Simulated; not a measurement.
# AgBr (Fm-3m): from the cell to its phonons, part 2 of 2

Aim: the vibrations of AgBr (Fm-3m), their spectra, and whether the structure is stable.

DFT PBE, scalar-relativistic, plane waves, PAW.

So far. Step 3 (Tight relaxation): The forces vanish by symmetry and the pressure is 0.002 GPa, within the tolerances set. The cell now holds 24.91 Å³/atom. The relaxed cell has a = 5.841 Å (conventional setting).

The database entry behind the starting cell differs from later determinations by our own check (about 0.6 % short of the room-temperature cell), so it need not match the best structure at ambient conditions.

## Step 4: Modes at Γ

The zone centre comes first: it holds the modes that light can see, as far as symmetry allows. The response to a homogeneous field gives the Born charges and the dielectric tensor.

The input, input.yaml:

```yaml
crystal:
  lattice:
    - [0.0, 2.9204202242, 2.9204202242]
    - [2.9204202242, 0.0, 2.9204202242]
    - [2.9204202242, 2.9204202242, 0.0]
  atoms:
    - { symbol: Ag, position: [0.0, 0.0, 0.0] }
    - { symbol: Br, position: [0.5, 0.5, 0.5] }
kpoints:
  mp_grid: { grid: [8, 8, 8] }
hamiltonian:
  xc: pbe
scf:
  occupations: { method: fixed }
output:
  eigenvalues: true
phonons:
  method: dfpt
  dielectric: true
  rigid_motions: translations
```

Launch:

```bash
$ dft run input.yaml --threads 4 --pin off --max-ram 7168MiB --backend cpu --events-out ev --progress --plain --runs-dir out
```

Numbers of over 12 decimals in the logs are rounded to 6 here.

The log of the run:

```text
[...]
Crystal: 2 atoms, lattice volume = 49.816 Å³
Basis set: ecut = 420 eV, 941 PW (Γ), exchange–correlation on 60×60×60 points (8 copies of the dense FFT grid, shifted against one another)
Bands: 17, of which v1, the nominal top of the filled ones, is band 13 counted from 1 (12 counted from 0)
Symmetry: 48 space group operations
k-points: 59 of 512 (irreducible under 8 space group operations, time reversal used)
[...]
SCF iter   1: F=—  HF=-10374.364573 eV  |F-HF|=—  |Δ(HF+E_count)|=         —  Δρ=3.09e-4  dr2=3.81e-5  ethr=1.77e-3  ⟨swp⟩=5.0  Hψ=4155  notcnv=0  defer=109
[...]
SCF iter   7: F=-10374.366238 eV  HF=-10374.366238 eV  |F-HF|=1.09e-11  |Δ(HF+E_count)|=   4.74e-9  Δρ=1.36e-7  dr2=7.05e-12  ethr=1.00e-12  ⟨swp⟩=8.9  Hψ=7121  notcnv=0
SCF 1 converged in 7 iterations: F = -10374.366238 eV  dr2 = 7.05e-12
[...]
DFPT response loops at Γ: preconditioner auto → none (the input reference at scf.mixing.eps_inf says where Resta's filter doesn't serve); β = 0.50; Broyden in place of MSR1
── the response to a field inside a basis, on 8×8×8 k-points: an SCF that follows is theirs, and a resumed run solves both again ──
Bands: 14, of which v1, the nominal top of the filled ones, is band 13 counted from 1 (12 counted from 0)
k-points: 60 of 512 (irreducible under 12 space group operations)
[...]
Eigensolver: Dense (60 Hₖ)
SCF iter   1: F=—  HF=-10374.363331 eV  |F-HF|=—  |Δ(HF+E_count)|=         —  Δρ=3.63e-4  dr2=7.52e-6  ethr=1.00e-1
[...]
SCF iter   4: F=-10374.363349 eV  HF=-10374.363349 eV  |F-HF|=8.37e-10  |Δ(HF+E_count)|=   1.85e-7  Δρ=1.10e-5  dr2=2.64e-8  ethr=6.03e-9
SCF 1 converged in 4 iterations: F = -10374.363349 eV  dr2 = 2.64e-8
[...]
SCF converged after 7 iterations
Free energy (F): -10374.366238 eV
[...]
Internal energy: -10374.366238 eV  (E = F + TS)
E sigma→0 (E₀):  -10374.366238 eV
Fermi energy:    7.352823 eV
[...]
--- Band table (eV; the first three rows and the last of 59) ---
  k-point 0: bands = [... 9 lower, 4.7664, 5.6029, 5.6029, 5.6029, 8.0411, 17.2899, 17.2899, 17.2899]
  k-point 1: bands = [... 9 lower, 4.8041, 5.2541, 6.0246, 6.0246, 8.8509, 15.9681, 16.8916, 16.8916]
  k-point 2: bands = [... 9 lower, 4.8973, 5.2096, 6.6578, 6.6578, 10.1766, 14.5103, 15.6041, 15.6041]
  k-point 58: bands = [... 9 lower, 5.1266, 5.2328, 5.2328, 5.9625, 11.0675, 14.4861, 15.0188, 15.0188]
--- Phonons (Γ-DFPT): 2 representative perturbations + reference, on 59 of 512 k-points (Σ response iterations 6) ---
  k mesh reduced under 8 symmetry operations, with k and −k counted as one. Each operation leaves every solved perturbation unchanged. A smaller set is not considered because the run solves the response to a homogeneous field
  ASR residual: 1.380e-4 → 0.000e0 eV/Å²; symmetrization residual: 1.991e-5 eV/Å²
  ASR residual per site (eV/Å²): 8.72e-5 1.38e-4
  Γ frequencies (cm⁻¹): 0.00 0.00 0.00 67.69 67.69 67.69
  ε∞ (high-frequency dielectric tensor):
        5.922281    -0.000000     0.000000
       -0.000000     5.922281    -0.000000
        0.000000    -0.000000     5.922281
  ε⁰ (static dielectric tensor: ions relaxed, cell fixed):
       17.132770    -0.000000    -0.000000
       -0.000000    17.132770    -0.000000
       -0.000000    -0.000000    17.132770
  ε⁰ − ε∞ (ionic part):
       11.210489    -0.000000    -0.000000
       -0.000000    11.210489    -0.000000
       -0.000000    -0.000000    11.210489
  softest optical mode at Γ: 67.69 cm⁻¹; the repairs (sum rule, projections) moved no ω² at Γ by more than (0.94 cm⁻¹)²
  Born effective charges Z* (e; rows j = field, columns β = displacement):
    site 0:
         1.54497    0.00000   -0.00000
        -0.00000    1.54497    0.00000
        -0.00000    0.00000    1.54497
    site 1:
        -1.54497   -0.00000    0.00000
         0.00000   -1.54497   -0.00000
         0.00000   -0.00000   -1.54497
  Z* charge neutrality: 1.823e-4 e pre-enforcement
  solved inside a basis spanned on kpoints, on 8×8×8 k-points, its susceptibility summed on 12×12×12: ε∞ is read to err by 1.6e-2, Z* by 1.9e-2 e (field_mesh: kpoints solves on kpoints); Z* is corrected for what the basis lacks
  optical modes at Γ without the LO–TO term, one row a degenerate level:
      ω (cm⁻¹)  modes    IR ((D/Å)²/amu)
         67.69      3             3.5991
  optical modes at Γ + LO–TO along q̂ = [1.0000, 0.0000, 0.0000]:
      ω (cm⁻¹)  modes    IR ((D/Å)²/amu)
         67.69      2             2.3994
        115.13      1             1.1997
  optical modes at Γ + LO–TO along q̂ = [0.0000, 1.0000, 0.0000]:
      ω (cm⁻¹)  modes    IR ((D/Å)²/amu)
         67.69      2             2.3994
        115.13      1             1.1997
  optical modes at Γ + LO–TO along q̂ = [0.0000, 0.0000, 1.0000]:
      ω (cm⁻¹)  modes    IR ((D/Å)²/amu)
         67.69      2             2.3994
        115.13      1             1.1997
```

Elapsed: 14 s, on 4 threads of Arm Neoverse V2, shared host; peak memory 0.53 GiB; 52 s of CPU time.

In the SCF lines HF is the Harris–Foulkes energy and dr2 the Hartree energy of the density residual, in eV; the loop may stop once dr2 is under the threshold and the program's other checks hold. Hψ counts applications of the Hamiltonian.

This step gave:

```
sum-rule residual before enforcement                    : 1.38e-4 eV/Å²
miss of the charge sum rule                             : 1.82e-4 e
estimated error of the dielectric tensor                : 0.01563
estimated error of the Born charges                     : 0.01949 e
point group                                             : m-3m
highest optical mode at the zone centre (no LO-TO term) : 67.69 cm⁻¹
lowest optical zone-centre mode                         : 67.69 cm⁻¹
mean high-frequency dielectric constant                 : 5.922
largest Born charge (third of the trace)                : 1.545 e
mean static dielectric constant                         : 17.13
top of the zone-centre spectrum with the field          : 115.1 cm⁻¹
```

Without the LO-TO term. Patterns of degenerate modes are one choice out of their space. The modes at Γ (shares of kinetic energy by element, %):

```tsv
mode	frequency (cm⁻¹)	symmetry	Ag %	Br %
1	0.0	acoustic	57	43
2	0.0	acoustic	57	43
3	0.0	acoustic	57	43
4	67.7	T1u	43	57
5	67.7	T1u	43	57
6	67.7	T1u	43	57
```

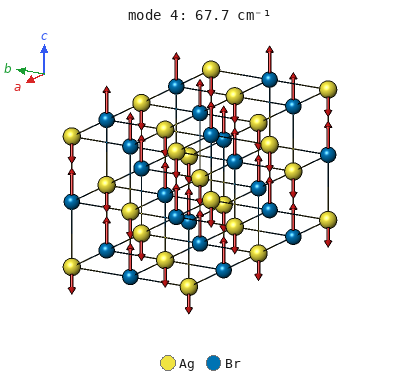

Displacement patterns of mode 4 at Γ; arrows are exaggerated. 2×1×1 conventional cells are drawn. Some periodic images of atoms are drawn too.

Optical modes at the zone centre, without and with the macroscopic field of the longitudinal modes; each column is sorted by frequency, so a row need not hold one and the same mode. Modes with and without the field, by row:

```tsv
rank among optical modes	no field (cm⁻¹)	q along (1, 0, 0) (cm⁻¹)
1	67.7	67.7
2	67.7	67.7
3	67.7	115.1
```

Born charge (rows field, columns displacement) (e), principal values of the symmetric part by kind of site:

```tsv
atom	atoms with these values	low	middle	high	mean
Ag1	1	1.54	1.54	1.54	1.54
Br2	1	-1.54	-1.54	-1.54	-1.54
```

In full for Br2:

```
-1.54  0.00  0.00
 0.00 -1.54  0.00
 0.00  0.00 -1.54
```

High-frequency dielectric tensor:

```
5.92 0.00 0.00
0.00 5.92 0.00
0.00 0.00 5.92
```

Static dielectric tensor (ions relaxed, fixed cell):

```
17.13  0.00  0.00
 0.00 17.13  0.00
 0.00  0.00 17.13
```

Transverse modes. Infrared lines, with heights relative to the strongest:

```tsv
position (cm⁻¹)	label	relative intensity
68	T1u	100
```

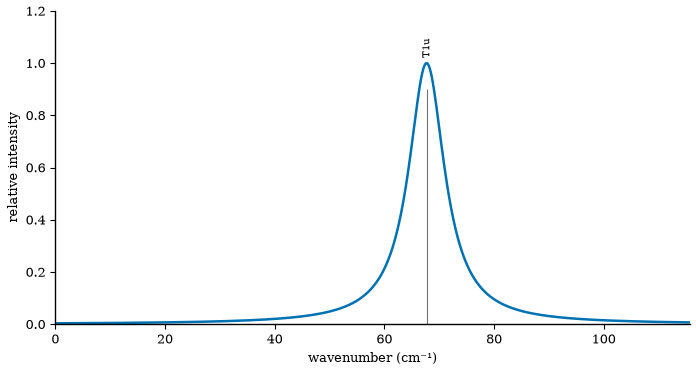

The infrared spectrum, broadened with Lorentzians of width 8 cm⁻¹; bars mark the lines.

Before it was imposed, the acoustic sum rule was missed by 1.4e-4 eV/Å² and the charge sum rule by 1.8e-4 e. Small misses are needed for a sound result but don't prove that mesh and cutoff are converged. The lowest optical mode is real, 67.7 cm⁻¹.

## Step 5: Phonons on a q mesh

Stability and thermal properties need the whole zone. Linear response on a 4×4×4 q mesh gives force constants as far as a supercell of that size would, and the tensors from the zone-centre run are typed in so that the long-range dipole term is interpolated apart.

input.yaml, the sections that differ from step 4:

```yaml
phonons:
  method: dfpt
  qmesh: [4, 4, 4]
  temperatures: { t_max: 1000, t_step: 50 }
  qpath:
    path:
      - [[0.0, 0.0, 0.0], [0.5, 0.0, 0.5], [0.625, 0.25, 0.625]]
      - [[0.375, 0.375, 0.75], [0.0, 0.0, 0.0], [0.5, 0.5, 0.5], [0.5, 0.25, 0.75], [0.5, 0.0, 0.5]]
    npoints: 10
  non_analytic_term:
    high_frequency_dielectric_tensor: [[5.9223, 0.0, 0.0], [0.0, 5.9223, 0.0], [0.0, 0.0, 5.9223]]
    born_effective_charges:
      - { species: Ag, tensor: [[1.545, 0.0, 0.0], [0.0, 1.545, 0.0], [0.0, 0.0, 1.545]] }
      - { species: Br, tensor: [[-1.545, 0.0, 0.0], [0.0, -1.545, 0.0], [0.0, 0.0, -1.545]] }
    source: "zone-centre run at this cell"
# crystal, kpoints, hamiltonian, scf, output: as in step 4
```

The log of the run:

```text
[...]
Crystal: 2 atoms, lattice volume = 49.816 Å³
Basis set: ecut = 420 eV, 941 PW (Γ), exchange–correlation on 60×60×60 points (8 copies of the dense FFT grid, shifted against one another)
Bands: 17, of which v1, the nominal top of the filled ones, is band 13 counted from 1 (12 counted from 0)
Symmetry: 48 space group operations
k-points: 29 of 512
[...]
SCF iter   1: F=—  HF=-10374.364623 eV  |F-HF|=—  |Δ(HF+E_count)|=         —  Δρ=3.08e-4  dr2=3.77e-5  ethr=1.77e-3  ⟨swp⟩=5.0  Hψ=2038  notcnv=0  defer=52
[...]
SCF iter   8: F=-10374.366238 eV  HF=-10374.366238 eV  |F-HF|=1.82e-12  |Δ(HF+E_count)|=  9.09e-12  Δρ=1.47e-8  dr2=6.74e-14  ethr=1.00e-12  ⟨swp⟩=8.9  Hψ=2791  notcnv=0
SCF 1 converged in 8 iterations: F = -10374.366238 eV  dr2 = 6.74e-14
[...]
NSCF: frozen V_eff on 29 k-points
[...]
DFPT response loops at q = (0, 0, 0) (fractional): preconditioner auto → none (the input reference at scf.mixing.eps_inf says where Resta's filter doesn't serve); β = 0.50; Broyden in place of MSR1
[...]
SCF converged after 8 iterations
Free energy (F): -10374.366238 eV
[...]
Internal energy: -10374.366238 eV  (E = F + TS)
E sigma→0 (E₀):  -10374.366238 eV
Fermi energy:    7.352822 eV
[...]
--- Band table (eV; the first three rows and the last of 29) ---
  k-point 0: bands = [... 9 lower, 4.7664, 5.6029, 5.6029, 5.6029, 8.0411, 17.2899, 17.2899, 17.2899]
  k-point 1: bands = [... 9 lower, 4.8041, 5.2541, 6.0246, 6.0246, 8.8509, 15.9681, 16.8916, 16.8916]
  k-point 2: bands = [... 9 lower, 4.8973, 5.2096, 6.6578, 6.6578, 10.1766, 14.5103, 15.6041, 15.6041]
  k-point 28: bands = [... 9 lower, 5.1266, 5.2328, 5.2328, 5.9625, 11.0675, 14.4861, 15.0188, 15.0188]
--- Phonons (Γ-DFPT): 2 representative perturbations + reference (Σ response iterations 6) ---
  ASR residual: 3.861e-5 → 0.000e0 eV/Å²; symmetrization residual: 1.474e-5 eV/Å²
  ASR residual per site (eV/Å²): 3.86e-5 1.92e-5
  Γ frequencies (cm⁻¹): 0.00 0.00 0.00 67.69 67.69 67.69
--- Phonons (arbitrary-q DFPT): 8 irreducible q on the 4×4×4 mesh ---
  q = [0.0000, 0.0000, 0.0000] (star 1, of the zone-centre solve; hermiticity 3.81e-5, symmetrization 1.92e-11): -0.00 -0.00 -0.00 67.69 67.69 67.69
  q = [0.0000, 0.0000, 0.2500] (star 8, 2 solved perturbations on 288 of 512 k-point pairs; hermiticity 1.25e-5, symmetrization 5.38e-12): 24.19 24.19 59.96 59.96 62.13 118.12
[...]
q = [0.0000, 0.2500, 0.2500] (star 6, 4 solved perturbations in 528 linear systems a pass and spin channel, the states on 164 of 512 k-point pairs; hermiticity 1.22e-5, symmetrization 1.67e-12): 24.05 24.05 68.08 80.34 80.34 99.83
[...]
sum rule: each row above includes the acoustic sum rule's correction from the zone centre's row sums; it moved no ω² by more than (0.31 cm⁻¹)²
  mesh force constants: q→R imaginary residual 4.52e-18; ASR residual 3.861e-5 → 0.000e0 eV/Å²; symmetrization residual 6.661e-16 eV/Å²
  interpolated dispersion: 63 rows × 6 modes
  density of states and harmonic sums: on the 20×20×20 q-mesh, interpolated from the force constants of a 4×4×4 supercell (with the dipole–dipole term of supplied tensors)
  largest difference from the sums on the solved wave vectors: F 4.40e-3 eV, S 8.41e-6 and C_V 4.01e-6 eV/K
  zero-point energy: 0.024575 eV/cell   skipped modes (ω ≤ 0): 3   left out of the sums: 6.25e-5 of the cell's modes: C_V's classical limit lies that fraction below 3 k_B per atom; for a crystal, a wire or a layer, F and S can be off by more, and a phonons.interpolated_qmesh denser along its periods is the remedy for the sampling
```

The job ended after 87 s (4 threads; peak memory 1.1 GiB).

Numbers from this step:

```
sum-rule residual before enforcement                    : 3.86e-5 eV/Å²
lowest frequency on the path                            : 0 cm⁻¹
highest frequency on the path or at a solved wavevector : 119.3 cm⁻¹
mean frequency                                          : 66.1 cm⁻¹
Debye temperature (second moment)                       : 134 K
logarithmic mean frequency                              : 59.2 cm⁻¹
lowest mode on the q mesh (acoustic modes at Γ apart)   : 14.3 cm⁻¹
zero-point energy per atom                              : 12.29 meV
heat capacity at 300 K                                  : 24.70 J/(mol atoms K)
vibrational entropy at 300 K                            : 56.46 J/(mol atoms K)
```

Frequencies (cm⁻¹) solved at each irreducible wavevector; negative means imaginary. Frequencies by wavevector, by row:

```tsv
q in reciprocal lattice units	star	mode 1	mode 2	mode 3	mode 4	mode 5	mode 6
0 0 0	1	0	0	0	67.7	67.7	67.7
0 0 0.25	8	24.2	24.2	60	60	62.1	118.1
0 0 -0.5	4	14.3	14.3	54.6	54.6	88.8	119
0 0.25 0.25	6	24.1	24.1	68.1	80.3	80.3	99.8
0 0.25 -0.5	24	36.3	48.2	62.7	72.7	84	113.9
0 0.25 -0.25	12	22.4	34	54.9	77.4	93.3	108
0 -0.5 -0.5	3	30.5	30.5	44.8	91.5	91.5	115.3
0.25 -0.5 -0.25	6	39.4	39.4	65.6	80.9	104.3	104.3
```

Interpolated from a 4×4×4 q mesh, with the LO-TO term (at Γ the limit along the path; where Γ stands inside the path, tables give the limit on arrival). Phonon branches along the path, in cm⁻¹:

```tsv
point	branch 1	branch 2	branch 3	branch 4	branch 5	branch 6
Γ	0	0	0	68	68	115
X	30	30	45	92	92	115
U	38	42	59	75	102	109
jump to K	38	42	59	75	102	109
Γ	0	0	0	68	68	115
L	14	14	55	55	89	119
W	39	39	66	81	104	104
X	30	30	45	92	92	115
```

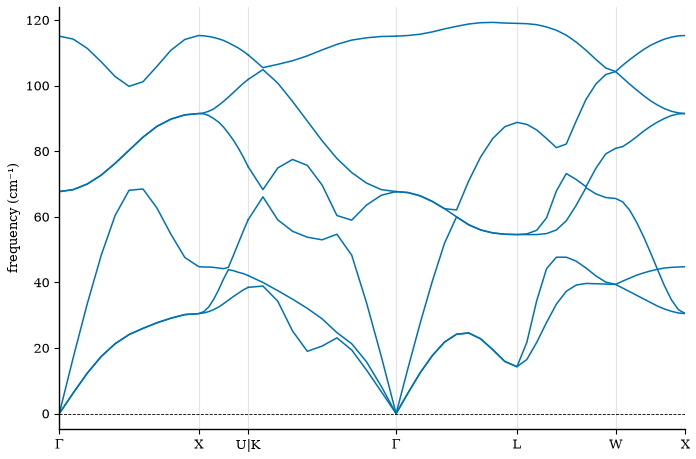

Phonon branches along the path.

The phonon density of states has structure finer than the step of the table below, so its rows give means over 10 cm⁻¹, whole bins alone (the curve runs from 0.5 to 120 cm⁻¹). Peaks (cm⁻¹: height): 38.5: 0.104, 43.5: 0.0820, 54.5: 0.142, 74.5: 0.106, 81.5: 0.0765, 111.5: 0.116.

Tetrahedra on a 20×20×20 mesh, mean over bins of 1 cm-1. Interpolated from a 4×4×4 q mesh. The phonon density of states by wavenumber; means over each step:

```tsv
wavenumber (cm⁻¹)	phonon density of states (1/cm⁻¹/cell)
10	0.00240
20	0.0283
30	0.0706
40	0.0788
50	0.0574
60	0.0714
70	0.0676
80	0.0663
90	0.0379
100	0.0213
110	0.0754
```

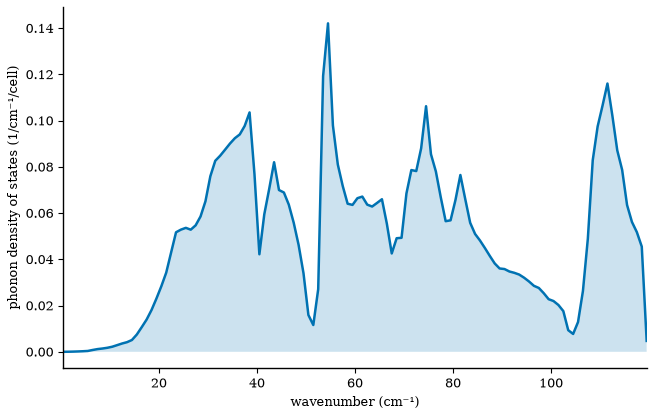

Phonon density of states, plotted against wavenumber.

The partial phonon density of states has structure finer than the step of the table below, so its rows give means over 5 cm⁻¹, whole bins alone (the curve runs from -10 to 133 cm⁻¹). Peaks (cm⁻¹: height): Ag 36.7: 0.0576, 54.7: 0.0724, 74.4: 0.0521, 112.2: 0.0115; Br 25.9: 0.0352, 78.0: 0.0318, 111.3: 0.0823.

Phonopy on the run's constants, 17x17x17 mesh, Gaussian sigma 2.0 cm-1. Interpolated from a 4×4×4 q mesh. Partial phonon density of states against wavenumber; means over each step; values in 1/cm⁻¹/cell:

```tsv
wavenumber (cm⁻¹)	Ag	Br
-5	6.6e-6	5.1e-6
0	5.9e-5	4.4e-5
5	3.5e-4	2.6e-4
10	0.00127	0.00119
15	0.00360	0.00691
20	0.00890	0.0165
25	0.0203	0.0323
30	0.0390	0.0306
35	0.0550	0.0316
40	0.0515	0.0256
45	0.0468	0.0166
50	0.0397	0.00825
55	0.0656	0.0166
60	0.0434	0.0240
65	0.0366	0.0232
70	0.0402	0.0250
75	0.0497	0.0297
80	0.0361	0.0306
85	0.0203	0.0291
90	0.00951	0.0288
95	0.00554	0.0249
100	0.00335	0.0191
105	0.00323	0.0261
110	0.00927	0.0720
115	0.00902	0.0621
120	0.00192	0.0178
125	3.5e-5	4.2e-4
130	0	0
```

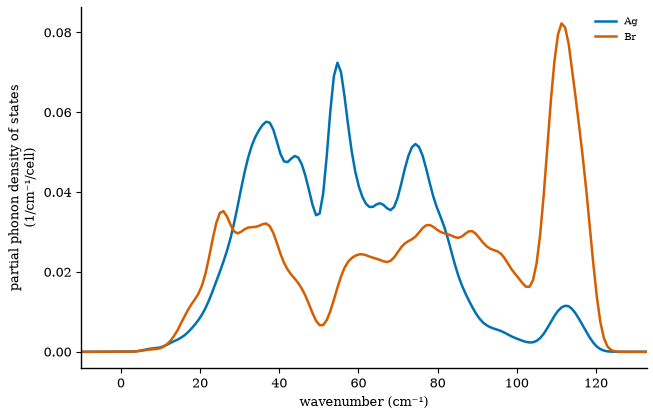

Partial phonon density of states, plotted against wavenumber.

Second derivatives of the energy by pair, one row for each kind of neighbour of each atom listed. Each entry sums the pair over the periodic images of the supercell that the q mesh stands for, and in a polar crystal it holds the long-range dipole part too. Force constants by pair, by row:

```tsv
atom	neighbour	distance (Å)	third of the trace (eV/Å²)	along the pair's line (eV/Å²)
Ag1	itself	0	1.456	–
Ag1	Br	2.92	-0.1894	-0.5184
Ag1	Ag	4.13	-0.0016	-0.1867
Ag1	Br	5.058	-0.005	0.0618
Ag1	Ag	5.841	-0.0647	-0.2005
Ag1	Br	6.53	0.0107	0.062
Ag1	Ag	7.154	-0.0031	-0.0285
Br2	itself	0	1.962	–
Br2	Ag	2.92	-0.1894	-0.5184
Br2	Br	4.13	-0.0923	-0.5367
Br2	Ag	5.058	-0.005	0.0618
Br2	Br	5.841	0.0577	0.067
Br2	Ag	6.53	0.0107	0.062
Br2	Br	7.154	-0.007	-0.034
```

Harmonic thermodynamic functions per atom, from the density of states. Interpolated from a 4×4×4 q mesh. Thermodynamic functions, by row:

```tsv
T (K)	F_vib (meV/atom)	S (J/mol-atom/K)	C_V (J/mol-atom/K)
0	12.29	0	0
50	9.09	15.49	18.32
100	-3	30.01	22.89
200	-43.54	46.5	24.39
300	-97.24	56.46	24.7
400	-159.6	63.59	24.8
500	-228.5	69.13	24.85
600	-302.6	73.66	24.88
700	-380.9	77.5	24.9
800	-463	80.82	24.91
900	-548.4	83.76	24.91
1000	-636.5	86.38	24.92
```

Harmonic mean-square displacement, third of the trace. Interpolated from a 4×4×4 q mesh. Mean square displacements, by row:

```tsv
T (K)	Ag1 U_eq (Å²)	Br2 U_eq (Å²)
0	0.00323	0.00375
100	0.01182	0.01419
300	0.03448	0.04126
600	0.06878	0.08226
```

Symmetry leaves 8 wavevectors to solve. The lowest mode among them, the acoustic zeros apart, lies at q = (0, 0, -0.5) and is real, 14.3 cm⁻¹.

## Step 6: Outcome

* space group after relaxation (within 0.01 Å): Fm-3m
* volume per atom: 24.9 Å³
* gap on the k-mesh: 0.688 eV
* highest optical mode at the zone centre (no LO-TO term): 67.7 cm⁻¹
* top of the zone-centre spectrum with the field: 115 cm⁻¹
* lowest optical zone-centre mode: 67.7 cm⁻¹
* mean high-frequency dielectric constant: 5.92
* mean static dielectric constant: 17.1
* largest Born charge (third of the trace): 1.54 e
* lowest mode on the q mesh (acoustic modes at Γ apart): 14.3 cm⁻¹
* highest frequency on the path or at a solved wavevector: 119 cm⁻¹
* zero-point energy per atom: 12.3 meV
* heat capacity at 300 K: 24.7 J/(mol atoms K)
* vibrational entropy at 300 K: 56.5 J/(mol atoms K)
* Debye temperature (second moment): 134 K
* imaginary modes on the 4×4×4 q mesh: none

**Reading.** The structure is a minimum as far as tested: no mode is imaginary at the 8 irreducible wavevectors of the 4×4×4 mesh, and the softest away from the acoustic zeros lies at 14 cm⁻¹. Without the field, the optical modes at Γ form one degenerate level at 68 cm⁻¹. With the macroscopic field of the longitudinal modes the top of the zone-centre spectrum lies at 115 cm⁻¹, against 68 cm⁻¹ without it. Lattice motion raises the mean dielectric constant from 5.922 to 17.13. The strongest infrared line is at 68 cm⁻¹. These are harmonic frequencies at zero temperature: anharmonic shifts, linewidths and thermal expansion are left out.

[Logs are printed without paths, hosts, clocks, repeated set-up lines and the standing remarks that a program may print on its own settings, such as how far it seeks lower states.]

[Hosts, paths, dates, database ids (printed as entryN), source tags and the programs' standing remarks are cut or masked in the printed files.]
